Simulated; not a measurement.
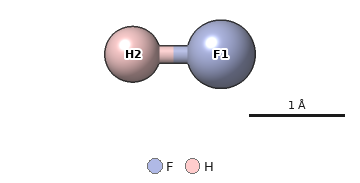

Fig. 1: The input geometry (ball-and-stick view, seen on its broad side; atoms are numbered from 1 in the order of the input).

**Geometry relaxation, with input and output: HF**

HF, computed with RKS PBE0-D4/def2-TZVP.

Figures and captions count atoms from 1; the log counts them from 0 in places.

Input
```yaml
crystal:
  periodic: [false, false, false]
  atoms:
    - {symbol: F, position_ang: [-1.494577, 1.111000, -1.700553]}
    - {symbol: H, position_ang: [-0.620834, 1.026810, -1.389992]}
basis:
  gaussian: {orbitals: def2-TZVP}
hamiltonian: {xc: pbe0, dispersion: d4}
relax: {f_tol: 0.005, max_steps: 200}
```

Hardware: 4 threads of Arm Neoverse V1, 23 GiB of memory available, shared host.

Launched with:
```bash
dft run in.yaml --threads 4 --pin off --events-out ev --progress --plain --max-ram 9574MiB
```

What the program printed
```
Functional definition: PBE0
  name "PBE0"
  cite "Adamo & Barone, J. Chem. Phys. 110, 6158 (1999) doi:10.1063/1.478522"
  cite "Perdew, Burke & Ernzerhof, Phys. Rev. Lett. 77, 3865 (1996) doi:10.1103/PhysRevLett.77.3865"
  parent pbe
  parameter a = 0.25
  parameter kappa = 0.804
  parameter beta = 0.06672455060314922
  exchange = (1 - a)*pbe_x(kappa = kappa, mu = beta*pi^2/3) + a*exact_x
  correlation = pbe_c(beta = beta)
200 factors; their error is unknown
mean field evaluation 1: about -2730.4178 eV, gradient 3.1e1 eV
mean field evaluation 2: about -2729.1213 eV, gradient 4.6e1 eV
mean field evaluation 4: about -2731.7854 eV, gradient 1.3e-1 eV
mean field evaluation 8: about -2731.7981 eV, gradient 1.2e-2 eV
mean field -2731.79808405 eV, -100.3917279097 hartree, gradient 6.9e-6 eV, S^2 0.000000; 0 other end points of the search recorded, 0 dependent functions left out
the calculation of the forces begins
reference -2731.79809265 eV, -100.3917282257 hartree; 5, 5 occupied and 32, 32 virtual orbitals, 200 factors
relax step   1: F+E_penalty+E_count = -2731.79960097 eV  Δ(F+E_penalty+E_count) = +0.000e0 eV  max|allowed force component| = 6.051e-1 eV/Å  Δτ_max = 0.0000 Å  (21 SCF iters, accepted)
these checks for a lower state are left out or cut short: starts, cluster_reference, orbital_swaps, neighbouring_geometries, increment
200 factors; their error is unknown
mean field evaluation 16: about -2731.7889 eV, gradient 8.6e-4 eV
mean field -2731.80154188 eV, -100.3918549824 hartree, gradient 2.5e-5 eV, S^2 0.000000; 0 other end points of the search recorded, 0 dependent functions left out
the calculation of the forces begins
reference -2731.80155035 eV, -100.3918552937 hartree; 5, 5 occupied and 32, 32 virtual orbitals, 200 factors
relax step   2: F+E_penalty+E_count = -2731.80305592 eV  Δ(F+E_penalty+E_count) = -3.455e-3 eV  max|allowed force component| = 1.290e-1 eV/Å  Δτ_max = 0.0044 Å  (25 SCF iters, accepted)
these checks for a lower state are left out or cut short: starts, cluster_reference, orbital_swaps, neighbouring_geometries, increment
200 factors; their error is unknown
mean field -2731.80169986 eV, -100.3918607880 hartree, gradient 2.5e-5 eV, S^2 0.000000; 0 other end points of the search recorded, 0 dependent functions left out
the calculation of the forces begins
reference -2731.80170829 eV, -100.3918610981 hartree; 5, 5 occupied and 32, 32 virtual orbitals, 200 factors
relax step   3: F+E_penalty+E_count = -2731.80321313 eV  Δ(F+E_penalty+E_count) = -1.572e-4 eV  max|allowed force component| = 3.757e-3 eV/Å  Δτ_max = 0.0012 Å  (25 SCF iters, accepted)
200 factors; their error is unknown
mean field evaluation 32: about -2731.7890 eV, gradient 2.0e-5 eV
```

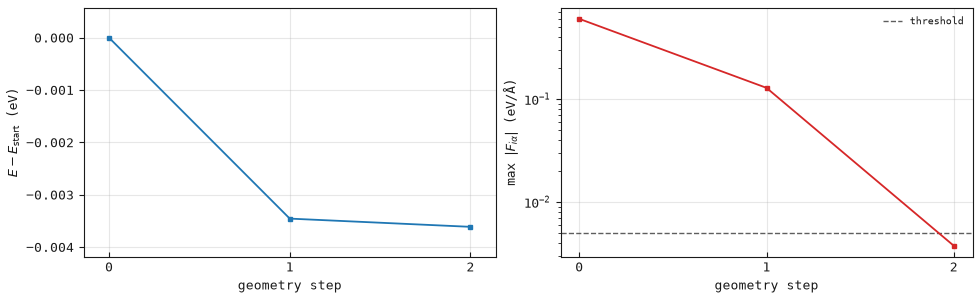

Fig. 2: Progress of the relaxation, step by step (the first geometry is step 0 here and step 1 in the log). After 2 geometry steps the energy has fallen by 0.004 eV. Largest force component: 0.61 eV/Å at the start, 0.0038 eV/Å at the end. The largest moves after the best rigid fit, 0.006 Å, are those of F1 and H2. By element the largest moves are H 0.006 Å, F 0.006 Å. Among the contacts that change: F1–H2 0.931 → 0.920 Å. (Atoms are counted from 1 in the order of the input.)

```
mean field -2731.80169986 eV, -100.3918607880 hartree, gradient 2.5e-5 eV, S^2 0.000000; 1 other end points of the search recorded, 0 dependent functions left out
the calculation of the forces begins
reference -2731.80170829 eV, -100.3918610981 hartree; 5, 5 occupied and 32, 32 virtual orbitals, 200 factors
Total energy: -2731.80322157 eV, -100.3919167098 hartree
Atom 0 at    -1.489359     1.110497    -1.698698 Å, force    -0.003757     0.000362    -0.001336 eV/Å
Atom 1 at    -0.626052     1.027313    -1.391847 Å, force     0.003757    -0.000362     0.001336 eV/Å
Dipole moment:     0.376109    -0.036240     0.133683 e Å
```

Trajectory as extended XYZ (Å, eV, eV/Å), 3 frames, from step=1 to step=3
```
2
Properties=species:S:1:pos:R:3:forces:R:3 step=1 energy=-2731.79960
F    -1.4946    1.1110   -1.7006    0.6051  -0.0583   0.2151
H    -0.6208    1.0268   -1.3900   -0.6051   0.0583  -0.2151
2
Properties=species:S:1:pos:R:3:forces:R:3 step=2 energy=-2731.80306
F    -1.4905    1.1106   -1.6991    0.1290  -0.0124   0.0458
H    -0.6250    1.0272   -1.3915   -0.1290   0.0124  -0.0458
2
Properties=species:S:1:pos:R:3:forces:R:3 step=3 energy=-2731.80321
F    -1.4894    1.1105   -1.6987   -0.0038   0.0004  -0.0013
H    -0.6261    1.0273   -1.3918    0.0038  -0.0004   0.0013
```

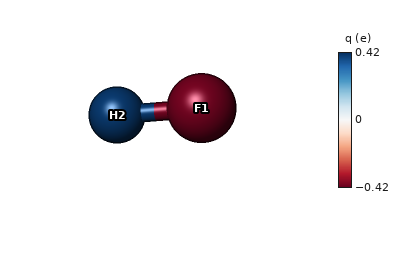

Fig. 3: Mulliken charges, as the colour of each atom (ball-and-stick view, seen at a tilt; atoms are numbered from 1 in the order of the input). By element: F −0.40 and H +0.40 e.

Results in brief

```json
{"quantity": "outcome", "value": "converged"}
{"quantity": "total energy", "value": "−2731.8032 eV"}
{"quantity": "mean-field energy", "value": "−2731.8017 eV"}
{"quantity": "dispersion energy", "value": "−0.0015 eV"}
{"quantity": "SCF solution under orbital rotations", "value": "stable"}
{"quantity": "largest force (length of the vector) at the end", "value": "0.004 eV/Å"}
{"quantity": "dipole moment", "value": "1.93 D"}
{"quantity": "peak memory", "value": "0.43 GiB"}
```

Time and hardware: the PBE0-D4/def2-TZVP relaxation behind this (2 atoms in its input) took 0.45 s of wall time on 4 threads of Arm Neoverse V1. The machine was shared, and the program was a development build.
